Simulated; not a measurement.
# Magnons of GdCo₃B₂

GdCo₃B₂ (space group P6/mmm, No. 191), with a = 5.059 Å and c = 3.019 Å. Magnons computed with PBEsol with a Hubbard term (U − J = 6.0 eV on Gd, a chosen value on which the result depends), from exchange couplings between the atomic moments.

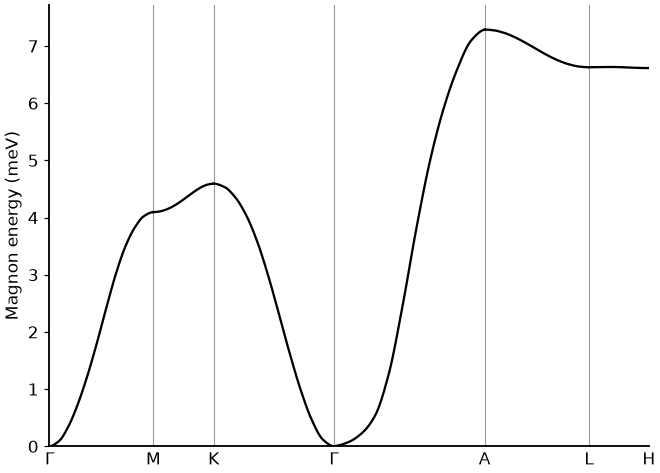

The order computed is ferromagnetic, with moments of 7.06 μB on Gd. It is the lowest of the few orders that were tried for this material, which needn't be the order found in nature. The one branch reaches up to 7.3 meV, at A. From Γ towards M the energy starts as the square of the wavevector, as it should in a ferromagnet. The calculation is adiabatic: no gap from magnetic anisotropy, and no damping, which in a metal can wash out the upper branches.

Measured cost: 22 min on 4 threads of Arm Neoverse V2, shared host (SCF, exchange couplings and bands, from a saved state, PBEsol+U, spin-polarised, GdCo3B2, 6 atoms, k-mesh 8×8×12, cutoff 420 eV). The earlier runs whose files it reads are not counted.
